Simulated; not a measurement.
# Molecular dynamics of Ge₂H₄S₂

System: Ge₂H₄S₂, SMILES [S]1[GeH2][S][GeH2]1.
Method: RKS revPBE-d3bj/def2-SVP.

The geometry comes from this level: PBE0-D4/def2-TZVP. Figures and captions count atoms from 1; the log counts them from 0 in places.

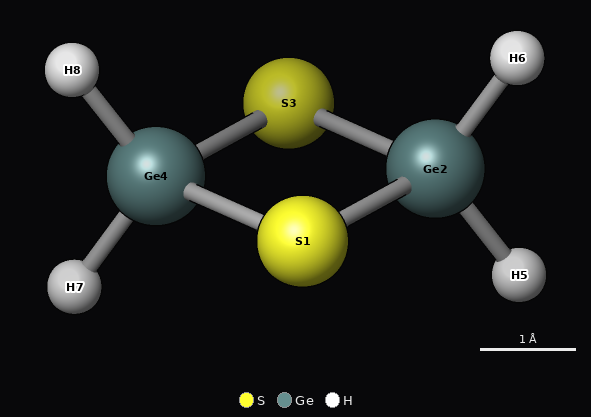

Fig. 1: The starting structure (ball-and-stick view, seen at a tilt; atoms are numbered from 1 in the order of the input). Sticks mark near contacts. Bond lengths as drawn: Ge–H 1.54 Å and Ge–S 2.23 Å.

**Summary**

| quantity | value |
| --- | --- |
| outcome | finished |
| mean temperature over the second half | 271 K |
| trajectory | 30 steps, 60 fs |
| ensemble | nvt_langevin |
| temperature in the input | 300 K |
| time step | 2 fs |
| potential energy (last step) | −134741.1810 eV |
| mean-field energy (last step) | −134740.5786 eV |
| dispersion energy (last step) | −0.6024 eV |
| SCF solution under orbital rotations (last step) | stable |
| largest force (length of the vector) (last step) | 1.707 eV/Å |
| dipole moment (last step) | 0.93 D |
| hardware | 4 threads of Intel Xeon, 63 GiB of memory available, shared host |
| wall time | 23 s (CPU time 81 s) |
| peak memory | 0.2 GiB |

**Notes**

So short a trajectory is not equilibrated. The logged temperature at the start can lie below the typed one, since it is counted over all degrees of freedom.

**The input**
```yaml
crystal:
  periodic: [false, false, false]
  atoms:
    - {symbol: S, position_ang: [-0.527835, -0.481035, 1.509304]}
    - {symbol: Ge, position_ang: [0.414963, 1.297352, 0.544235]}
    - {symbol: S, position_ang: [0.547732, 0.468006, -1.523970]}
    - {symbol: Ge, position_ang: [-0.392222, -1.311538, -0.558250]}
    - {symbol: H, position_ang: [1.802711, 1.602107, 1.131662]}
    - {symbol: H, position_ang: [-0.492899, 2.536365, 0.609970]}
    - {symbol: H, position_ang: [0.518489, -2.548583, -0.622356]}
    - {symbol: H, position_ang: [-1.778839, -1.619875, -1.146393]}
basis:
  gaussian: {orbitals: def2-SVP}
hamiltonian: {xc: {name: revPBE}, dispersion: d3bj}
md: {timestep: 2 fs, n_steps: 30, ensemble: nvt_langevin, temperature: 300, initial_velocities: maxwell_boltzmann, friction: 0.01, seed: 9}
```

Launch command:
```bash
dft run in.yaml --threads 4 --pin off --events-out ev --progress --plain --max-ram 10444MiB
```

**What the program printed**
```
Functional definition: revPBE
  name "revPBE"
  cite "Zhang & Yang, Phys. Rev. Lett. 80, 890 (1998) doi:10.1103/PhysRevLett.80.890"
  cite "Perdew, Burke & Ernzerhof, Phys. Rev. Lett. 77, 3865 (1996) doi:10.1103/PhysRevLett.77.3865"
  parameter kappa = 1.245
  parameter beta = 0.06672455060314922
  exchange = pbe_x(kappa = kappa, mu = beta*pi^2/3)
  correlation = pbe_c(beta = beta)
1344 factors; their error is unknown
mean field evaluation 1: about -134739.4135 eV, gradient 3.2e1 eV
mean field evaluation 2: about -134738.7533 eV, gradient 4.1e1 eV
mean field evaluation 4: about -134740.9936 eV, gradient 1.8e0 eV
mean field evaluation 8: about -134741.0072 eV, gradient 3.0e-2 eV
mean field evaluation 16: about -134740.9072 eV, gradient 7.4e-6 eV
mean field -134740.90716395 eV, -4951.6370076080 hartree, gradient 9.6e-7 eV, S^2 0.000000; 0 other end points of the search recorded, 0 dependent functions left out
the calculation of the forces begins
reference -134740.90720855 eV, -4951.6370092470 hartree; 50, 50 occupied and 70, 70 virtual orbitals, 1344 factors
md step     0: t =     0.00 fs  T =   262.5 K  F+E_penalty+E_count = -134741.51823982 eV  E_kin = 0.271446 eV  (28 SCF iters)
these checks for a lower state are left out or cut short: starts, cluster_reference, orbital_swaps, neighbouring_geometries, increment
1344 factors; their error is unknown
mean field -134740.89728293 eV, -4951.6366444871 hartree, gradient 1.8e-5 eV, S^2 0.000000; 0 other end points of the search recorded, 0 dependent functions left out
the calculation of the forces begins
reference -134740.89732754 eV, -4951.6366461265 hartree; 50, 50 occupied and 70, 70 virtual orbitals, 1344 factors
md step     1: t =     2.00 fs  T =   228.9 K  F+E_penalty+E_count = -134741.50518053 eV  E_kin = 0.236652 eV  (26 SCF iters, 3 dispersion substeps)
[... from here on the SCF iterations and repeated set-up lines of each step are left out, up to the last step ...]
md step     2: t =     4.00 fs  T =   189.7 K  F+E_penalty+E_count = -134741.46087793 eV  E_kin = 0.196143 eV  (25 SCF iters, 3 dispersion substeps)
md step     3: t =     6.00 fs  T =   191.0 K  F+E_penalty+E_count = -134741.42968979 eV  E_kin = 0.197554 eV  (25 SCF iters, 3 dispersion substeps)
md step     4: t =     8.00 fs  T =   191.0 K  F+E_penalty+E_count = -134741.42139388 eV  E_kin = 0.197489 eV  (25 SCF iters, 3 dispersion substeps)
md step     5: t =    10.00 fs  T =   156.0 K  F+E_penalty+E_count = -134741.40996403 eV  E_kin = 0.161298 eV  (25 SCF iters, 3 dispersion substeps)
md step     6: t =    12.00 fs  T =   142.3 K  F+E_penalty+E_count = -134741.37995032 eV  E_kin = 0.147122 eV  (26 SCF iters, 3 dispersion substeps)
md step     7: t =    14.00 fs  T =   145.9 K  F+E_penalty+E_count = -134741.37109874 eV  E_kin = 0.150856 eV  (25 SCF iters, 3 dispersion substeps)
md step     8: t =    16.00 fs  T =   174.4 K  F+E_penalty+E_count = -134741.39220588 eV  E_kin = 0.180371 eV  (25 SCF iters, 3 dispersion substeps)
md step     9: t =    18.00 fs  T =   173.5 K  F+E_penalty+E_count = -134741.38963782 eV  E_kin = 0.179389 eV  (26 SCF iters, 3 dispersion substeps)
md step    10: t =    20.00 fs  T =   165.2 K  F+E_penalty+E_count = -134741.35380607 eV  E_kin = 0.170852 eV  (26 SCF iters, 3 dispersion substeps)
md step    11: t =    22.00 fs  T =   152.3 K  F+E_penalty+E_count = -134741.34553325 eV  E_kin = 0.157485 eV  (26 SCF iters, 3 dispersion substeps)
md step    12: t =    24.00 fs  T =   203.3 K  F+E_penalty+E_count = -134741.36677563 eV  E_kin = 0.210265 eV  (26 SCF iters, 3 dispersion substeps)
md step    13: t =    26.00 fs  T =   246.6 K  F+E_penalty+E_count = -134741.35247415 eV  E_kin = 0.254959 eV  (26 SCF iters, 3 dispersion substeps)
md step    14: t =    28.00 fs  T =   216.5 K  F+E_penalty+E_count = -134741.28263481 eV  E_kin = 0.223838 eV  (26 SCF iters, 3 dispersion substeps)
md step    15: t =    30.00 fs  T =   217.7 K  F+E_penalty+E_count = -134741.27682099 eV  E_kin = 0.225077 eV  (26 SCF iters, 3 dispersion substeps)
md step    16: t =    32.00 fs  T =   280.0 K  F+E_penalty+E_count = -134741.32123260 eV  E_kin = 0.289529 eV  (26 SCF iters, 3 dispersion substeps)
md step    17: t =    34.00 fs  T =   266.8 K  F+E_penalty+E_count = -134741.30267112 eV  E_kin = 0.275904 eV  (26 SCF iters, 3 dispersion substeps)
md step    18: t =    36.00 fs  T =   224.4 K  F+E_penalty+E_count = -134741.26059593 eV  E_kin = 0.232059 eV  (26 SCF iters, 3 dispersion substeps)
md step    19: t =    38.00 fs  T =   296.8 K  F+E_penalty+E_count = -134741.30230739 eV  E_kin = 0.306868 eV  (25 SCF iters, 3 dispersion substeps)
md step    20: t =    40.00 fs  T =   353.4 K  F+E_penalty+E_count = -134741.36885260 eV  E_kin = 0.365448 eV  (26 SCF iters, 3 dispersion substeps)
md step    21: t =    42.00 fs  T =   339.5 K  F+E_penalty+E_count = -134741.34959070 eV  E_kin = 0.351043 eV  (27 SCF iters, 3 dispersion substeps)
md step    22: t =    44.00 fs  T =   300.2 K  F+E_penalty+E_count = -134741.30260197 eV  E_kin = 0.310438 eV  (26 SCF iters, 3 dispersion substeps)
md step    23: t =    46.00 fs  T =   301.2 K  F+E_penalty+E_count = -134741.32954694 eV  E_kin = 0.311491 eV  (26 SCF iters, 3 dispersion substeps)
md step    24: t =    48.00 fs  T =   313.4 K  F+E_penalty+E_count = -134741.33355239 eV  E_kin = 0.324036 eV  (26 SCF iters, 3 dispersion substeps)
md step    25: t =    50.00 fs  T =   240.8 K  F+E_penalty+E_count = -134741.27513821 eV  E_kin = 0.249008 eV  (26 SCF iters, 3 dispersion substeps)
md step    26: t =    52.00 fs  T =   195.4 K  F+E_penalty+E_count = -134741.22787014 eV  E_kin = 0.202056 eV  (26 SCF iters, 3 dispersion substeps)
md step    27: t =    54.00 fs  T =   246.3 K  F+E_penalty+E_count = -134741.24096363 eV  E_kin = 0.254664 eV  (27 SCF iters, 3 dispersion substeps)
md step    28: t =    56.00 fs  T =   284.9 K  F+E_penalty+E_count = -134741.26096971 eV  E_kin = 0.294604 eV  (26 SCF iters, 3 dispersion substeps)
md step    29: t =    58.00 fs  T =   265.4 K  F+E_penalty+E_count = -134741.19785786 eV  E_kin = 0.274468 eV  (26 SCF iters, 3 dispersion substeps)
these checks for a lower state are left out or cut short: starts, cluster_reference, orbital_swaps, neighbouring_geometries, increment
1344 factors; their error is unknown
mean field -134740.57851075 eV, -4951.6249298255 hartree, gradient 2.0e-5 eV, S^2 0.000000; 0 other end points of the search recorded, 0 dependent functions left out
the calculation of the forces begins
reference -134740.57855410 eV, -4951.6249314187 hartree; 50, 50 occupied and 70, 70 virtual orbitals, 1344 factors
1344 factors; their error is unknown
mean field evaluation 192: about -134740.6610 eV, gradient 2.4e0 eV
mean field -134740.57851075 eV, -4951.6249298255 hartree, gradient 2.0e-5 eV, S^2 0.000000; 1 other end points of the search recorded, 0 dependent functions left out
the calculation of the forces begins
reference -134740.57855410 eV, -4951.6249314187 hartree; 50, 50 occupied and 70, 70 virtual orbitals, 1344 factors
md step    30: t =    60.00 fs  T =   210.2 K  F+E_penalty+E_count = -134741.18095101 eV  E_kin = 0.217402 eV  (27 SCF iters, 3 dispersion substeps)
```

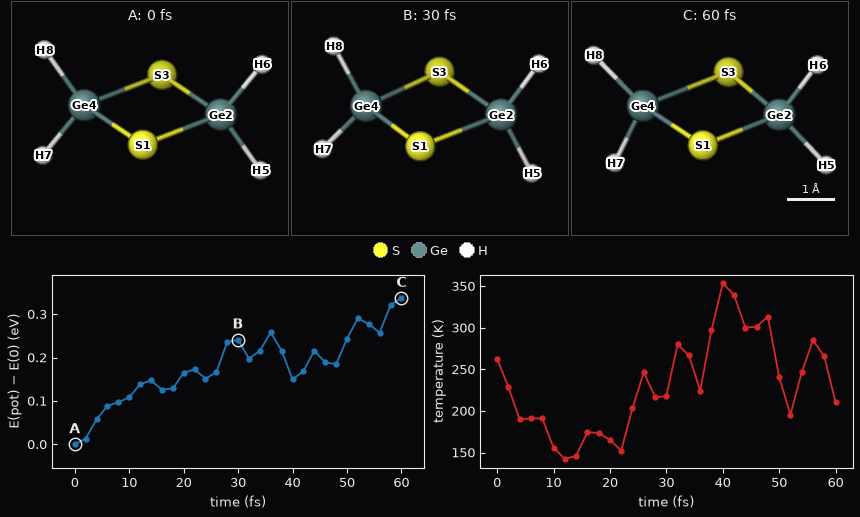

Fig. 2: Frames of the molecular dynamics (ball-and-stick, seen at a tilt) above the curves, on which the letters mark them. The trajectory kept here has 31 frames over 60 fs. The temperature starts at 262 K, ranges from 142 to 353 K and averages 271 K over the second half. The potential energy ends 0.337 eV above its first value. After an unweighted best fit of the last frame on the first, the root-mean-square displacement is 0.14 Å.

```
Total energy: -134741.18099436 eV, -4951.6470706902 hartree
Atom 0 at    -0.535616    -0.547856     1.541109 Å, force    -0.085455     0.057541    -0.233913 eV/Å
Atom 1 at     0.366400     1.263523     0.512285 Å, force    -0.110430     0.237471     0.553745 eV/Å
Atom 2 at     0.526619     0.663436    -1.596921 Å, force    -0.499035    -1.623680    -0.169211 eV/Å
Atom 3 at    -0.381919    -1.356676    -0.577423 Å, force     0.053815     1.611926    -0.245613 eV/Å
Atom 4 at     1.658735     1.800587     1.114484 Å, force     0.607439    -0.122967     0.267065 eV/Å
Atom 5 at    -0.621244     2.392073     0.610583 Å, force    -0.716914     0.696820     0.114384 eV/Å
Atom 6 at     0.710150    -2.349502    -0.460733 Å, force     0.967451    -0.989377    -0.226754 eV/Å
Atom 7 at    -1.644648    -1.934324    -1.249040 Å, force    -0.216871     0.132265    -0.059704 eV/Å
Dipole moment:    -0.040087    -0.183552    -0.043257 e Å
```

**Trajectory as extended XYZ (Å, eV, eV/Å), 12 of the 31 frames kept, from step=0 to step=30**
```
8
Properties=species:S:1:pos:R:3:forces:R:3 step=0 time_fs=0.0 energy=-134741.51824 temperature=262.5
S    -0.5278   -0.4810    1.5093   -0.2491  -0.2190   0.7007
Ge    0.4150    1.2974    0.5442    0.1014   0.3250   0.1376
S     0.5477    0.4680   -1.5240    0.2479   0.2195  -0.7010
Ge   -0.3922   -1.3115   -0.5583   -0.0999  -0.3256  -0.1373
H     1.8027    1.6021    1.1317    0.2533   0.0622   0.1093
H    -0.4929    2.5364    0.6100   -0.1626   0.2313   0.0147
H     0.5185   -2.5486   -0.6224    0.1626  -0.2309  -0.0146
H    -1.7788   -1.6199   -1.1464   -0.2535  -0.0625  -0.1094
8
Properties=species:S:1:pos:R:3:forces:R:3 step=3 time_fs=6.0 energy=-134741.42969 temperature=191.0
S    -0.5358   -0.5064    1.5094   -0.0738   0.2588   0.7975
Ge    0.4096    1.2952    0.5466   -0.0981   1.2465   0.4291
S     0.5308    0.4485   -1.5374    0.4757   0.7309  -0.6535
Ge   -0.3719   -1.2898   -0.5553   -0.6224  -1.7675  -0.2771
H     1.8049    1.6509    1.1612   -0.0446  -0.1860  -0.1064
H    -0.4491    2.6640    0.6385    0.2576  -0.8011  -0.1264
H     0.5026   -2.6153   -0.5923   -0.1718   0.4482  -0.0537
H    -1.8136   -1.6200   -1.0957    0.2774   0.0704  -0.0095
8
Properties=species:S:1:pos:R:3:forces:R:3 step=5 time_fs=10.0 energy=-134741.40996 temperature=156.0
S    -0.5447   -0.5243    1.5166    0.0928   0.5512   0.7026
Ge    0.4035    1.2994    0.5482    0.1983   0.1943   0.2834
S     0.5214    0.4392   -1.5474    0.5830   1.0044  -0.5864
Ge   -0.3582   -1.2815   -0.5549   -1.2418  -1.6402  -0.1753
H     1.7900    1.6517    1.1417    0.2269  -0.2033   0.0011
H    -0.3783    2.6301    0.6391   -0.3818  -0.0008  -0.1011
H     0.4606   -2.5991   -0.5941    0.1722   0.0293  -0.0782
H    -1.8218   -1.5937   -1.0625    0.3504   0.0649  -0.0462
8
Properties=species:S:1:pos:R:3:forces:R:3 step=8 time_fs=16.0 energy=-134741.39221 temperature=174.4
S    -0.5575   -0.5465    1.5315    0.2829   0.7731   0.4363
Ge    0.3932    1.3059    0.5489    0.3335  -0.3059   0.0878
S     0.5155    0.4316   -1.5743    0.5620   1.2210  -0.2544
Ge   -0.3458   -1.2756   -0.5553   -0.9131  -1.4612  -0.0119
H     1.8226    1.5849    1.0955    0.0369  -0.1034   0.0125
H    -0.3875    2.6311    0.6423   -0.3477   0.0706  -0.0511
H     0.4509   -2.5904   -0.6630    0.2950  -0.1154   0.0109
H    -1.7782   -1.5543   -1.0456   -0.2496  -0.0788  -0.2301
8
Properties=species:S:1:pos:R:3:forces:R:3 step=11 time_fs=22.0 energy=-134741.34553 temperature=152.3
S    -0.5662   -0.5618    1.5542    0.3907   0.7424   0.0045
Ge    0.3841    1.3070    0.5514    0.1517  -0.0457  -0.0437
S     0.5176    0.4341   -1.6059    0.4495   1.2222   0.2218
Ge   -0.3346   -1.2753   -0.5558   -1.2634  -1.9333  -0.4989
H     1.8567    1.5081    1.0753   -0.3409   0.0508  -0.0470
H    -0.4755    2.6417    0.6551    0.2251  -0.5088  -0.0479
H     0.5181   -2.6143   -0.7501   -0.2558   0.5328   0.2039
H    -1.8221   -1.5094   -1.1169    0.6431  -0.0603   0.2073
8
Properties=species:S:1:pos:R:3:forces:R:3 step=14 time_fs=28.0 energy=-134741.28264 temperature=216.5
S    -0.5777   -0.5710    1.5807    0.4894   0.6277  -0.4867
Ge    0.3803    1.3072    0.5490   -0.1639  -1.8565  -0.7506
S     0.5198    0.4531   -1.6379    0.2856   0.9345   0.7475
Ge   -0.3339   -1.2841   -0.5566   -1.0111  -0.1547  -0.1681
H     1.7815    1.4427    1.0728    0.7325   0.3370   0.3591
H    -0.5376    2.4744    0.5994   -0.6104   0.9941   0.1251
H     0.5325   -2.5018   -0.8003    0.3889  -0.6178   0.1343
H    -1.7532   -1.4589   -1.1549   -0.1108  -0.2644   0.0394
8
Properties=species:S:1:pos:R:3:forces:R:3 step=16 time_fs=32.0 energy=-134741.32123 temperature=280.0
S    -0.5842   -0.5759    1.5959    0.5536   0.5951  -0.7443
Ge    0.3779    1.3061    0.5484   -0.2735  -1.0754  -0.5977
S     0.5251    0.4800   -1.6550    0.0905   0.5109   1.0943
Ge   -0.3379   -1.2943   -0.5566   -0.1723   0.0404  -0.1670
H     1.8110    1.4642    1.0987    0.0226   0.3117   0.1204
H    -0.6336    2.4709    0.5622    0.1204   0.2338   0.1680
H     0.5871   -2.4991   -0.8058    0.0906  -0.2832   0.2039
H    -1.7264   -1.4622   -1.1717   -0.4318  -0.3333  -0.0775
8
Properties=species:S:1:pos:R:3:forces:R:3 step=19 time_fs=38.0 energy=-134741.30231 temperature=296.8
S    -0.5837   -0.5751    1.6069    0.5881   0.5235  -0.9821
Ge    0.3754    1.3006    0.5435   -0.3006  -0.0938  -0.1991
S     0.5331    0.5278   -1.6643   -0.2523  -0.1741   1.3217
Ge   -0.3491   -1.3119   -0.5582    0.1063  -0.2577  -0.5011
H     1.8425    1.5601    1.1282   -0.7114   0.1014  -0.1759
H    -0.7301    2.4738    0.5725    0.7824  -0.4295   0.1409
H     0.6655   -2.5314   -0.7724   -0.4662   0.4221   0.2454
H    -1.7676   -1.5917   -1.1774    0.2538  -0.0919   0.1503
8
Properties=species:S:1:pos:R:3:forces:R:3 step=22 time_fs=44.0 energy=-134741.30260 temperature=300.2
S    -0.5760   -0.5690    1.6014    0.5661   0.3963  -0.9833
Ge    0.3734    1.2893    0.5375   -0.3154  -1.2421  -0.4769
S     0.5363    0.5764   -1.6615   -0.4562  -0.7298   1.2710
Ge   -0.3590   -1.3279   -0.5606   -0.4021   1.0352  -0.1356
H     1.6944    1.7139    1.1264    0.7265   0.1253   0.3058
H    -0.6699    2.3451    0.6199   -0.7462   0.9783   0.0791
H     0.6300   -2.4521   -0.6833    0.6388  -0.6712  -0.0151
H    -1.7396   -1.7635   -1.1289   -0.0115   0.1081  -0.0450
8
Properties=species:S:1:pos:R:3:forces:R:3 step=25 time_fs=50.0 energy=-134741.27514 temperature=240.8
S    -0.5649   -0.5600    1.5774    0.3941   0.2873  -0.7437
Ge    0.3715    1.2752    0.5300   -0.7051   1.0380   0.4396
S     0.5347    0.6149   -1.6478   -0.5144  -1.0996   0.9890
Ge   -0.3680   -1.3388   -0.5664    1.0568  -0.2732  -0.1010
H     1.6831    1.8694    1.1817   -0.1318  -0.4191  -0.1909
H    -0.7393    2.4276    0.6739    0.4762  -0.4449  -0.1523
H     0.7279   -2.5328   -0.5589   -0.5303   0.6916  -0.1401
H    -1.7043   -1.8967   -1.1336   -0.0455   0.2199  -0.1006
8
Properties=species:S:1:pos:R:3:forces:R:3 step=27 time_fs=54.0 energy=-134741.24096 temperature=246.3
S    -0.5537   -0.5574    1.5618    0.2188   0.2087  -0.5371
Ge    0.3686    1.2672    0.5235   -0.3523   1.5335   0.7975
S     0.5307    0.6361   -1.6311   -0.5132  -1.2979   0.6380
Ge   -0.3729   -1.3459   -0.5705    0.4661  -0.0657  -0.3399
H     1.6911    1.9030    1.1840   -0.3924  -0.6207  -0.3167
H    -0.7194    2.4440    0.6733    0.4190  -0.5081  -0.1462
H     0.7274   -2.4818   -0.5043   -0.2302   0.3109  -0.2399
H    -1.7087   -1.9528   -1.1898    0.3841   0.4395   0.1445
8
Properties=species:S:1:pos:R:3:forces:R:3 step=30 time_fs=60.0 energy=-134741.18095 temperature=210.2
S    -0.5356   -0.5479    1.5411   -0.0855   0.0575  -0.2339
Ge    0.3664    1.2635    0.5123   -0.1104   0.2375   0.5537
S     0.5266    0.6634   -1.5969   -0.4990  -1.6237  -0.1692
Ge   -0.3819   -1.3567   -0.5774    0.0538   1.6119  -0.2456
H     1.6587    1.8006    1.1145    0.6074  -0.1230   0.2671
H    -0.6212    2.3921    0.6106   -0.7169   0.6968   0.1144
H     0.7101   -2.3495   -0.4607    0.9675  -0.9894  -0.2268
H    -1.6446   -1.9343   -1.2490   -0.2169   0.1323  -0.0597
```

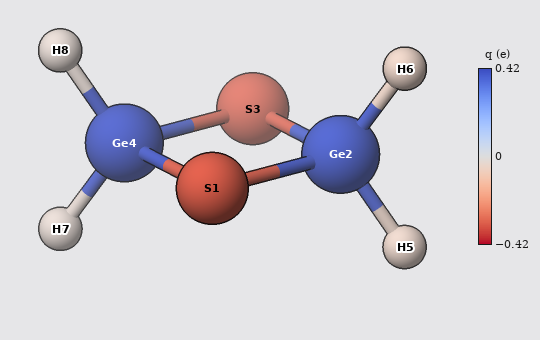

Fig. 3: Mulliken charges, as the colour of each atom (ball-and-stick view, seen at a tilt; atoms are numbered from 1 in the order of the input). By element: S −0.32, Ge +0.39 to +0.40 and H −0.05 to −0.03 e.
